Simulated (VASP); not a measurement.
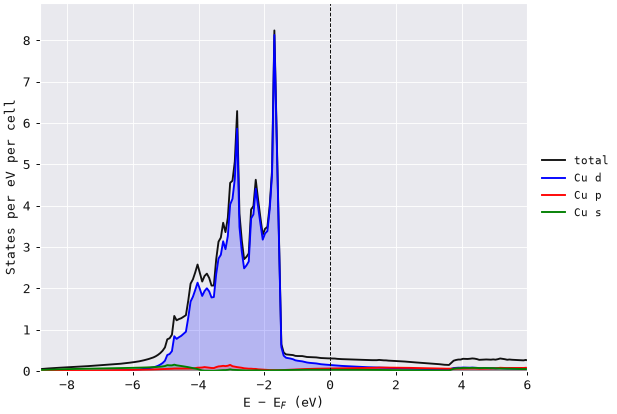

Density of states. Energies are counted from the Fermi level. The partial curves are projected inside the PAW spheres; the rest of the total lies in parts that aren't drawn and between the spheres.

Calculation on fcc Cu, space group Fm-3m (No. 225), 1 atom in the primitive cell; cubic a = 3.641 Å.

Method: PBE, VASP PAW PBE potentials, release 64 (Cu), no spin polarisation, no spin-orbit coupling, 20×20×20 k mesh in the self-consistent step, 520 eV cutoff, Gaussian smearing of 1 eV (VASP).

Question: What is the density of states at the Fermi level?

Answer: It is a metal. The density of states at the Fermi level is about 0.3 per eV and cell (mean within 0.25 eV).

Question: Which states dominate at the Fermi level?

Answer: By projected weight, the states within 0.3 eV of the Fermi level are Cu d (61 %), Cu p (26 %) and Cu s (13 %).

The density of states was taken on a 30×30×30 mesh with the tetrahedron method. The cell was derived from a database entry in an earlier step, so it needn't be the measured one.

Cost: the VASP run behind this took 60 s of wall time on one MPI rank of Intel Xeon Platinum 8488C (Sapphire Rapids). Command: `mpirun -np 1 vasp_std > vasp.out`. The host was shared with other jobs, which can slow a run.
